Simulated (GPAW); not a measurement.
# X-ray absorption near the Y L₃ edge of YSe: what the core hole does

YSe (space group Fm3̄m, No. 225), with a = 5.703 Å. The absorbing Y atom has six Se at 2.85 Å as nearest neighbours. GPAW gave the spectrum, with LDA and dipole transitions into the empty bands. The lines are broadened by a Gaussian of 1.5 eV full width that widens to 3.5 eV at 25 eV.

Both curves are for the same site and scaled to the same mean over the first 20 eV, so a change of the whole doesn't show. Each counts energy from its own Fermi level.

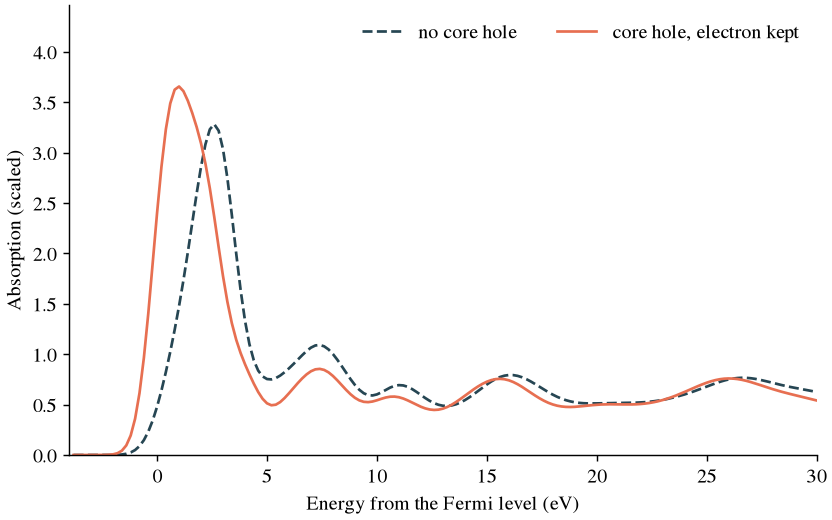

With the hole, the first 6 eV of the scaled curve hold 14 % more weight than without it. Point by point the curves differ by up to 67 % of the greatest height. A strong maximum moves from 2.6 to 1.0 eV. Only the L₃ part is shown: the L₂ edge isn't added. The cell is small for a core hole: its images are 5.7 Å away.

Unless a measurement is named, the values are calculated.

Run times and hardware (GPAW, LDA, YSe, cutoff 430 eV), all on 4 MPI ranks of Intel Xeon 6975P-C (Granite Rapids), shared host:

| run | atoms | k-mesh | spectrum's k-mesh | empty bands | core hole | wall time |
| --- | --- | --- | --- | --- | --- | --- |
| SCF | 2 | 8×8×8 | – | – | – | 8.8 s |
| core-level spectrum | 2 | 10×10×10 | 8×8×8 | 36 | – | 14 s |
| core-level spectrum | 8 | 5×5×5 | 5×5×5 | 133 | XCH | 30 s |
